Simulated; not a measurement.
## Si₆CO: geometry relaxation (part 1 of 2)

System: Si₆CO (slab, 8 atoms in the cell).
Method: DFT PBEsol, scalar-relativistic, plane waves, PAW, no spin polarisation.

The structure derives from a Materials Project entry. The input holds or restrains some coordinates. Forces given for the steps count only the free coordinates. It belongs to a series of runs on one base structure; here: CO put at a hollow Si-Si site. Figures and captions count atoms from 1; the log counts them from 0 in places.

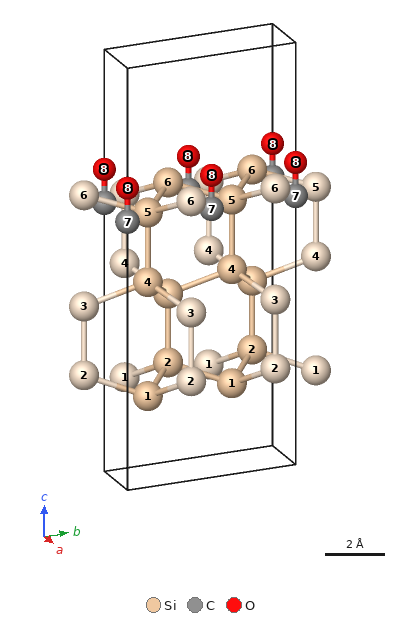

Figure 1. The input geometry (ball-and-stick view of the 1 × 2 repeat of the cell, with the vacuum cut short, seen slightly off an axis; neighbours outside the cell are drawn fainter; atoms are numbered from 1 in the order of the input). An atom can appear more than once, as a periodic image.

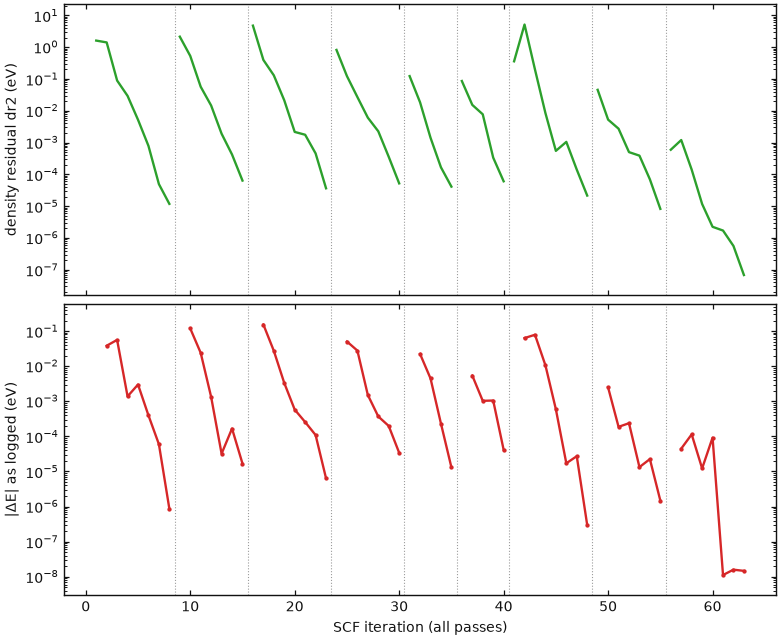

Figure 2. Convergence of the self-consistent field: density residual dr2 and size of the energy change against the SCF iteration. The dotted lines part the SCF passes of the relaxation: geometry steps, rejected trials and re-solves on a re-selected basis. The 9 passes take 5 to 8 iterations each, 63 in all.

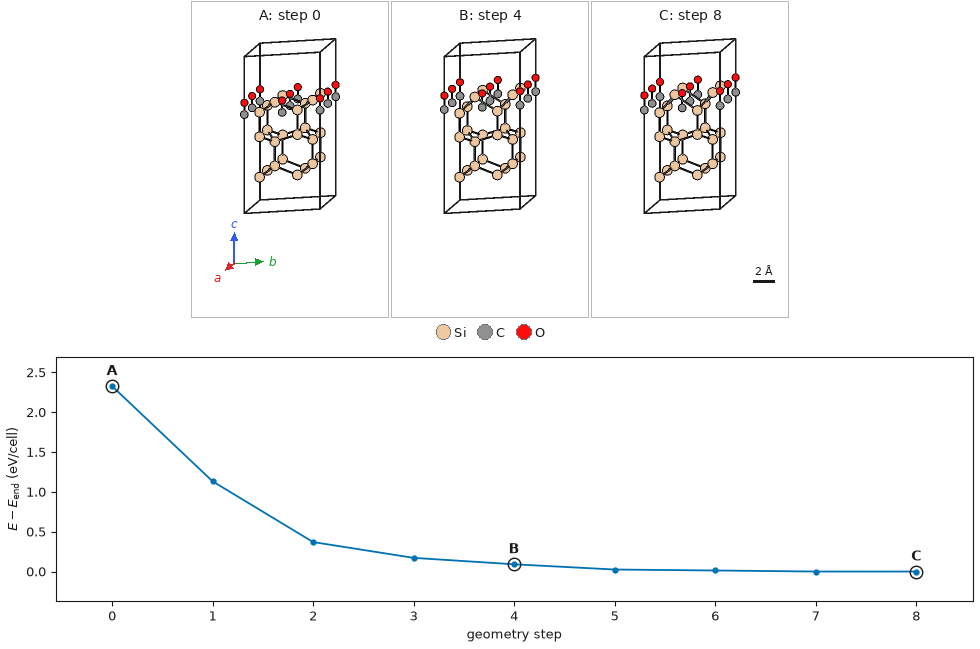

Figure 3. Frames of the restrained relaxation (ball-and-stick view of the 2 × 2 repeat of the cell, with the vacuum cut short, seen slightly off an axis) above the curves, on which the letters mark them (the first geometry is step 0 here and step 1 in the log).

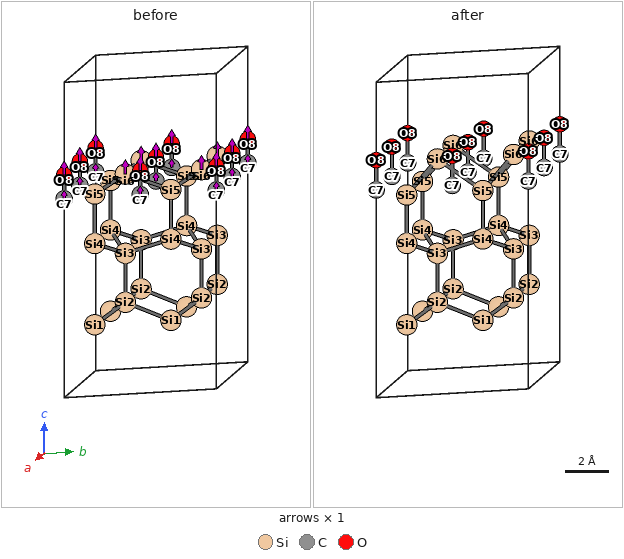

Figure 4. Before (left) and after (right) the restrained relaxation, at one scale (ball-and-stick view of the 2 × 2 repeat of the cell, with the vacuum cut short, seen slightly off an axis). The pink arrows give the displacements, at true length. The atom that moves furthest is Si6 (0.73 Å). By element the largest moves are Si 0.73 Å, O 0.72 Å, C 0.44 Å. The lattice vectors keep their values. Distances before and after: Si5–Si6 2.308 → 2.643 Å, C7–O8 1.150 → 1.435 Å, Si4–Si5 2.393 → 2.338 Å. Among the angles that change: Si6–Si5–Si6 111.9° → 92.7°, Si4–Si5–Si6 106.9° → 123.3°. After 8 geometry steps the energy has fallen by 2.328 eV per cell of the calculation. The largest force component goes from 11 to 0.011 eV/Å. (Atoms are counted from 1 in the order of the input.)

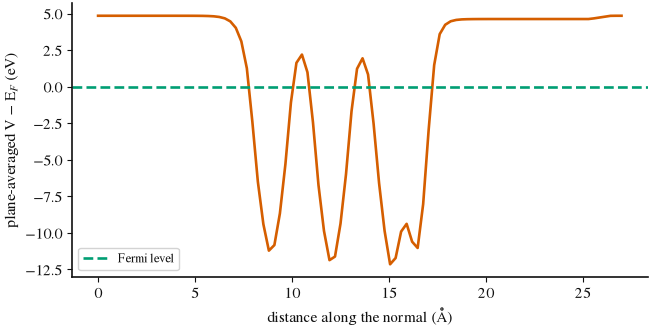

Figure 5. Plane average of the electrostatic potential energy of an electron across the cell, from the Fermi level. The vacuum level lies 4.62 eV above the Fermi level on the upper side and 4.85 eV on the lower.

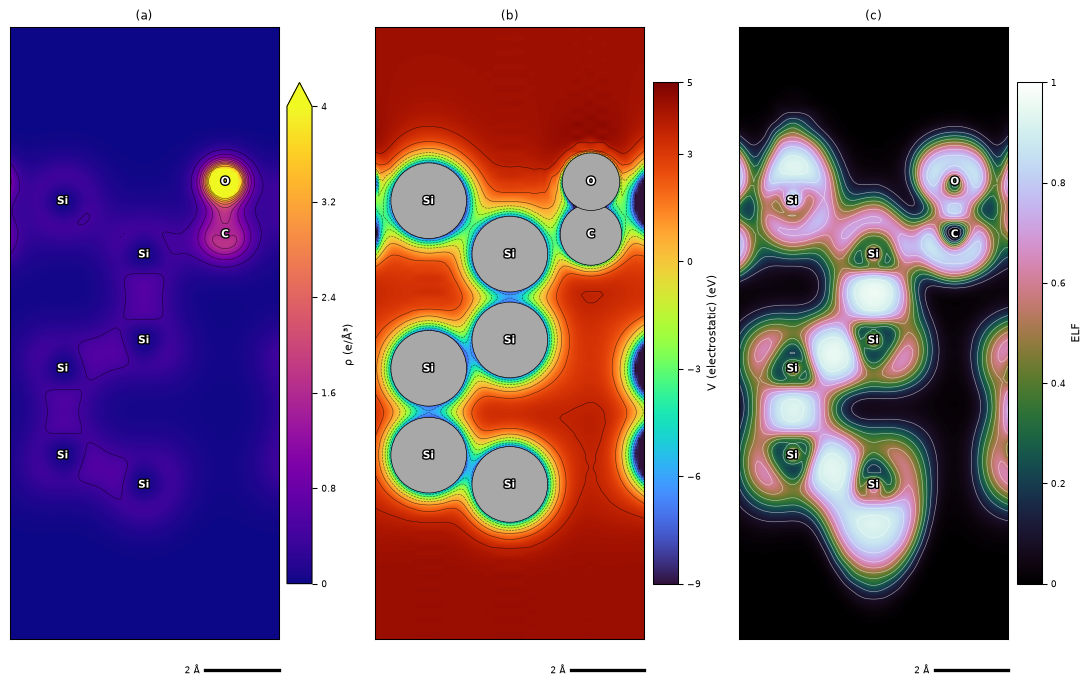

Figure 6. (a) valence pseudo-density; (b) electrostatic potential (local pseudopotential plus Hartree) felt by an electron; (c) ELF on the (110) plane of the calculation cell, a cut from vacuum to vacuum. Grey discs, where drawn, cover atomic cores. The section cuts through Si, C and O sites. C–O (1.43 Å): ρ at the midpoint is about 2 e/Å³; the ELF peaks at about 0.85 between the atoms (a shared but strongly polarised pair). Si–Si (2.34 Å): ρ is about 0.59 e/Å³ halfway, a local maximum along the line; the ELF peaks at about 0.95 between the atoms (a shared electron pair). The density dies away to nearly zero in the vacuum. In a PAW calculation such maps are meaningful between the atoms, not at the nuclei.

These pictures come from the run below.

### Input
```yaml
crystal:
  lattice:
    - [3.8248883533, 0.0, 0.0]
    - [-1.9124441766, 3.3124504806, 0.0]
    - [0.0, 0.0, 27.2711317277]
  atoms:
    - { symbol: Si, position: [0.6666666667, 0.3333333333, 0.3116849012] }
    - { symbol: Si, position: [0.3333333333, 0.6666666667, 0.3409037416] }
    - { symbol: Si, position: [0.3333333333, 0.6666666667, 0.4276372011] }
    - { symbol: Si, position: [0.6666666667, 0.3333333333, 0.4555834248] }
    - { symbol: Si, position: [0.6666666667, 0.3333333333, 0.5433430361] }
    - { symbol: Si, position: [0.3333333333, 0.6666666667, 0.567933017] }
    - { symbol: C, position: [0.0, 0.0, 0.5451983536] }
    - { symbol: O, position: [0.0, 0.0, 0.5873674873] }
basis:
  ecutwfc: 420
kpoints:
  mp_grid: { grid: [9, 9, 1] }
hamiltonian:
  xc: pbesol
scf:
  occupations: { method: gaussian, width: 0.05 }
output:
  forces: true
  eigenvalues: true
  write_density: true
  write_potential: true
  elf: true
  volumetric_format: npy
relax:
  adjacent_minimum: "off"
  f_tol: 0.03
  max_steps: 70
  constraints: [{ sites: [0, 1, 2] }]
efield:
  axis: 3
  dipole_correction: true
  ramp_width: 0.04
```

Launch command:
```bash
dft run input.yaml --threads 1 --pin off --max-ram 2560MiB --backend cpu --events-out ev --progress --plain --runs-dir out
```

### The program's output
```
Engine: dft, aarch64-unknown-linux-gnu
Pseudopotentials: kind: paw
Pseudopotential: Si, paw, valence charge 4, recommended cutoff 420 eV (normal), Si.paw
Pseudopotential: C, paw, valence charge 4, recommended cutoff 420 eV (normal), C.paw
Pseudopotential: O, paw, valence charge 6, recommended cutoff 420 eV (normal), O.paw
Functional definition: PBEsol
  exchange = pbesol_x
  correlation = pbesol_c
Crystal: 8 atoms, lattice volume = 345.519 Å³
Basis set: ecut = 420 eV, 6763 PW (Γ), exchange–correlation on 54×54×384 points (8 copies of the dense FFT grid, shifted against one another)
Bands: 25, of which v1, the nominal top of the filled ones, is band 17 counted from 1 (16 counted from 0)
Symmetry: 6 space group operations
Space group: P3m1 (ITA 156), of the structure as read, at distance tolerance 7.0e-5 Å
k-points: 12 of 81 (time reversal used)
Non-local potential: Si, projectors of the file, l = 0: 2, l = 1: 2, l = 2: 2
Non-local potential: C, projectors of the file, l = 0: 2, l = 1: 2, l = 2: 1
Non-local potential: O, projectors of the file, l = 0: 2, l = 1: 2, l = 2: 1
PAW form: soft (Blöchl's): semilocal exchange-correlation on the pseudo side does not see the compensation charge
PAW frozen core: Si, regenerated for the run's functional, and the local potential with it (the file was generated under x = pbe(κ = 0.804, μ = 0.2195149727645171), c = pbe(β = 0.06672455060314922))
PAW frozen core: C, regenerated for the run's functional, and the local potential with it (the file was generated under x = pbe(κ = 0.804, μ = 0.2195149727645171), c = pbe(β = 0.06672455060314922))
PAW frozen core: O, regenerated for the run's functional, and the local potential with it (the file was generated under x = pbe(κ = 0.804, μ = 0.2195149727645171), c = pbe(β = 0.06672455060314922))
PAW one-centre angular grid: Si, 110 points (default); XC on 64 Gauss nodes
PAW one-centre angular grid: C, 110 points (default); XC on 64 Gauss nodes
PAW one-centre angular grid: O, 110 points (default); XC on 64 Gauss nodes
Initial density: superposition of atomic densities (neutral atoms: chi_scale 0, normalization atom), corrected by the library's trained network
Initial wavefunctions: pseudopotential atomic-orbital guess
Functional: x = pbesol(κ = 0.804, μ = 0.12345679012345678), c = pbesol(β = 0.046)
SCF iter   1: F=—  HF=-4527.777897 eV  |F-HF|=—  |Δ(HF+E_count)|=         —  Δρ=9.80e-3  dr2=1.61e0  ethr=1.77e-3  p=-0.019 e·Å  D=-9.78e-3 V/Å  ΔV_dip=0.27 eV  dr2_dipole=4.58e-1  V_vac-E_F(+/−)=5.26/4.99 eV  ⟨swp⟩=9.2  Hψ=2078  notcnv=0  defer=6
efield: sawtooth ramp at fractional position 0.9295 (placed from the atoms, in the widest stretch of the axis that holds none; the zero of the levels goes with the place), width 0.0400; the density the first Hamiltonian is built on has a dipole p = -0.019 e·Å; the dipole correction subtracts the counter field D = -9.78e-3 V/Å, which shifts the + side's vacuum level by +0.27 eV against the − side's; the planar-averaged density in the ramp window peaks in size at 3.0e-6 e/Å³
preconditioner: auto → LDOS  [metal: Δε(μ)=0.045 eV  Ē_g=8.299 eV  σ=0.050 eV  W_gap=0.45  n_scr=16 (ndim 8)  ℏωp=11.3 eV  f_vac=0.584  D(μ)=4.57/eV (n_scr^D=12)  β→1.0]
SCF iter   2: F=—  HF=-4527.739615 eV  |F-HF|=—  |Δ(HF+E_count)|=   3.83e-2  Δρ=8.61e-3  dr2=1.41e0  ethr=1.77e-3  p=-0.008 e·Å  D=-4.29e-3 V/Å  ΔV_dip=0.12 eV  dr2_dipole=5.16e-1  V_vac-E_F(+/−)=5.09/4.97 eV  ⟨swp⟩=2.9  Hψ=678  notcnv=0  defer=37
SCF iter   3: F=—  HF=-4527.683474 eV  |F-HF|=—  |Δ(HF+E_count)|=   5.61e-2  Δρ=1.43e-3  dr2=8.92e-2  ethr=1.77e-3  p=-0.010 e·Å  D=-5.45e-3 V/Å  ΔV_dip=0.15 eV  dr2_dipole=2.79e-2  V_vac-E_F(+/−)=5.08/4.94 eV  ⟨swp⟩=3.0  Hψ=496  notcnv=0  defer=37
SCF iter   4: F=—  HF=-4527.682094 eV  |F-HF|=—  |Δ(HF+E_count)|=   1.38e-3  Δρ=2.01e-3  dr2=2.94e-2  ethr=2.62e-4  p=-0.014 e·Å  D=-7.58e-3 V/Å  ΔV_dip=0.21 eV  dr2_dipole=6.29e-3  V_vac-E_F(+/−)=5.07/4.86 eV  ⟨swp⟩=2.2  Hψ=380  notcnv=0  defer=31
SCF iter   5: F=—  HF=-4527.679095 eV  |F-HF|=—  |Δ(HF+E_count)|=   3.00e-3  Δρ=7.35e-4  dr2=5.21e-3  ethr=8.66e-5  p=-0.016 e·Å  D=-8.47e-3 V/Å  ΔV_dip=0.23 eV  dr2_dipole=4.61e-5  V_vac-E_F(+/−)=5.06/4.83 eV  ⟨swp⟩=2.0  Hψ=495  notcnv=0  defer=31
SCF iter   6: F=—  HF=-4527.678698 eV  |F-HF|=—  |Δ(HF+E_count)|=   3.96e-4  Δρ=2.58e-4  dr2=7.85e-4  ethr=1.53e-5  p=-0.016 e·Å  D=-8.47e-3 V/Å  ΔV_dip=0.23 eV  dr2_dipole=9.69e-5  V_vac-E_F(+/−)=5.05/4.82 eV  ⟨swp⟩=2.5  Hψ=534  notcnv=0  defer=31
SCF iter   7: F=—  HF=-4527.678639 eV  |F-HF|=—  |Δ(HF+E_count)|=   5.97e-5  Δρ=7.50e-5  dr2=4.93e-5  ethr=2.31e-6  p=-0.017 e·Å  D=-8.87e-3 V/Å  ΔV_dip=0.24 eV  dr2_dipole=5.52e-6  V_vac-E_F(+/−)=5.05/4.80 eV  ⟨swp⟩=2.3  Hψ=366  notcnv=0  defer=31
SCF iter   8: F=-4527.678625 eV  HF=-4527.678638 eV  |F-HF|=1.25e-5  |Δ(HF+E_count)|=   8.67e-7  Δρ=2.80e-5  dr2=1.18e-5  ethr=6.62e-8  p=-0.017 e·Å  D=-9.03e-3 V/Å  ΔV_dip=0.25 eV  dr2_dipole=4.37e-6  V_vac-E_F(+/−)=5.05/4.80 eV  ⟨swp⟩=22.6  Hψ=3524  notcnv=0
SCF 1 converged in 8 iterations: F = -4527.678625 eV  dr2 = 1.18e-5
  Residual-converged pass: ⟨swp⟩=1.1  Hψ=349  notcnv=0  max |occ|·‖R‖ = 7.0e-9 eV (tolerance 1.0e-8 eV)  dr2=1.18e-5  dr2_onsite=5.84e-8  max |Δocc| = 4.3e-10
  greatest PAW one-centre occupation: 0.895 electrons in one spin orbital (limit 2), on the O atom at site 7 (counted from 0), in its partial waves of l = 0
relax step   1: F+E_penalty+E_count = -4527.67862544 eV  Δ(F+E_penalty+E_count) = +0.000e0 eV  max|allowed force component| = 1.098e1 eV/Å  Δτ_max = 0.0000 Å  (8 SCF iters, dr2 threshold 2.25e-5 eV, accepted)
Initial density: handed on by an earlier stage of this run
Initial wavefunctions: those handed on with the density
SCF iter   1: F=—  HF=-4529.018054 eV  |F-HF|=—  |Δ(HF+E_count)|=         —  Δρ=1.39e-2  dr2=2.14e0  ethr=3.10e-3  p=-0.017 e·Å  D=-9.03e-3 V/Å  ΔV_dip=0.25 eV  dr2_dipole=6.39e-1  V_vac-E_F(+/−)=5.00/4.76 eV  ⟨swp⟩=4.9  Hψ=1211  notcnv=0  defer=5
efield: sawtooth ramp at fractional position 0.9295 (handed on by an earlier solve), width 0.0400; the density the first Hamiltonian is built on has a dipole p = -0.017 e·Å; the dipole correction subtracts the counter field D = -9.03e-3 V/Å, which shifts the + side's vacuum level by +0.25 eV against the − side's; the planar-averaged density in the ramp window peaks in size at 9.8e-7 e/Å³
preconditioner: auto → LDOS  [insulator: Δε(μ)=0.087 eV  Ē_g=8.226 eV  σ=0.050 eV  W_gap=0.69  n_scr=16 (ndim 8)  ℏωp=11.3 eV  f_vac=0.584  D(μ)=5.47/eV (n_scr^D=14)  ε∞_Penn≈2.9  β→1.0]
SCF iter   2: F=—  HF=-4528.899209 eV  |F-HF|=—  |Δ(HF+E_count)|=   1.19e-1  Δρ=4.87e-3  dr2=5.31e-1  ethr=3.10e-3  p=-0.023 e·Å  D=-1.19e-2 V/Å  ΔV_dip=0.32 eV  dr2_dipole=1.89e-1  V_vac-E_F(+/−)=5.14/4.81 eV  ⟨swp⟩=2.0  Hψ=624  notcnv=0  defer=20
SCF iter   3: F=—  HF=-4528.875201 eV  |F-HF|=—  |Δ(HF+E_count)|=   2.40e-2  Δρ=1.64e-3  dr2=5.69e-2  ethr=1.56e-3  p=-0.024 e·Å  D=-1.28e-2 V/Å  ΔV_dip=0.35 eV  dr2_dipole=1.78e-2  V_vac-E_F(+/−)=5.12/4.77 eV  ⟨swp⟩=1.8  Hψ=286  notcnv=0  defer=28
SCF iter   4: F=—  HF=-4528.873872 eV  |F-HF|=—  |Δ(HF+E_count)|=   1.33e-3  Δρ=5.95e-4  dr2=1.46e-2  ethr=1.67e-4  p=-0.025 e·Å  D=-1.29e-2 V/Å  ΔV_dip=0.35 eV  dr2_dipole=4.86e-3  V_vac-E_F(+/−)=5.12/4.77 eV  ⟨swp⟩=2.0  Hψ=345  notcnv=0  defer=32
SCF iter   5: F=—  HF=-4528.873840 eV  |F-HF|=—  |Δ(HF+E_count)|=   3.21e-5  Δρ=3.90e-4  dr2=1.90e-3  ethr=4.29e-5  p=-0.026 e·Å  D=-1.36e-2 V/Å  ΔV_dip=0.37 eV  dr2_dipole=5.34e-4  V_vac-E_F(+/−)=5.14/4.77 eV  ⟨swp⟩=1.2  Hψ=281  notcnv=0  defer=32
SCF iter   6: F=—  HF=-4528.873673 eV  |F-HF|=—  |Δ(HF+E_count)|=   1.67e-4  Δρ=1.26e-4  dr2=4.21e-4  ethr=5.60e-6  p=-0.026 e·Å  D=-1.37e-2 V/Å  ΔV_dip=0.37 eV  dr2_dipole=1.07e-4  V_vac-E_F(+/−)=5.14/4.77 eV  ⟨swp⟩=2.2  Hψ=419  notcnv=0  defer=32
SCF iter   7: F=-4528.873577 eV  HF=-4528.873656 eV  |F-HF|=7.91e-5  |Δ(HF+E_count)|=   1.68e-5  Δρ=6.70e-5  dr2=6.37e-5  ethr=2.94e-7  p=-0.027 e·Å  D=-1.39e-2 V/Å  ΔV_dip=0.38 eV  dr2_dipole=2.36e-5  V_vac-E_F(+/−)=5.15/4.77 eV  ⟨swp⟩=21.8  Hψ=3530  notcnv=0
SCF 2 converged in 7 iterations: F = -4528.873577 eV  dr2 = 6.37e-5
[... from here on the iterations of each SCF are left out, up to the last one ...]
  Residual-converged pass: ⟨swp⟩=1.0  Hψ=348  notcnv=0  max |occ|·‖R‖ = 7.0e-9 eV (tolerance 1.0e-8 eV)  dr2=6.37e-5  dr2_onsite=6.33e-7  max |Δocc| = 2.6e-10
relax step   2: F+E_penalty+E_count = -4528.87357697 eV  Δ(F+E_penalty+E_count) = -1.195e0 eV  max|allowed force component| = 5.790e0 eV/Å  Δτ_max = 0.1945 Å  (7 SCF iters, dr2 threshold 1.00e-4 eV, accepted)
efield: sawtooth ramp at fractional position 0.9295 (handed on by an earlier solve), width 0.0400; the density the first Hamiltonian is built on has a dipole p = -0.027 e·Å; the dipole correction subtracts the counter field D = -1.39e-2 V/Å, which shifts the + side's vacuum level by +0.38 eV against the − side's; the planar-averaged density in the ramp window peaks in size at 9.0e-7 e/Å³
preconditioner: auto → LDOS  [insulator: Δε(μ)=0.060 eV  Ē_g=8.106 eV  σ=0.050 eV  W_gap=0.52  n_scr=16 (ndim 8)  ℏωp=11.3 eV  f_vac=0.582  D(μ)=3.99/eV (n_scr^D=12)  ε∞_Penn≈2.9  β→1.0]
SCF 3 converged in 8 iterations: F = -4529.635945 eV  dr2 = 3.64e-5
relax step   3: F+E_penalty+E_count = -4529.63594498 eV  Δ(F+E_penalty+E_count) = -7.624e-1 eV  max|allowed force component| = 1.737e0 eV/Å  Δτ_max = 0.1951 Å  (8 SCF iters, dr2 threshold 1.00e-4 eV, accepted)
efield: sawtooth ramp at fractional position 0.9295 (handed on by an earlier solve), width 0.0400; the density the first Hamiltonian is built on has a dipole p = -0.038 e·Å; the dipole correction subtracts the counter field D = -2.00e-2 V/Å, which shifts the + side's vacuum level by +0.55 eV against the − side's; the planar-averaged density in the ramp window peaks in size at 1.1e-6 e/Å³
preconditioner: auto → LDOS  [insulator: Δε(μ)=0.085 eV  Ē_g=8.033 eV  σ=0.050 eV  W_gap=0.77  n_scr=16 (ndim 8)  ℏωp=11.3 eV  f_vac=0.575  D(μ)=4.23/eV (n_scr^D=12)  ε∞_Penn≈3.0  β→1.0]
SCF 4 converged in 7 iterations: F = -4529.834282 eV  dr2 = 5.20e-5
```

Run time: the PBEsol relaxation behind this (8 atoms in its input) needed 2.3 min of wall time on one thread of Arm Neoverse V1, with a peak memory of 0.51 GiB. The host was shared, so the time is rough. The program was a development build.
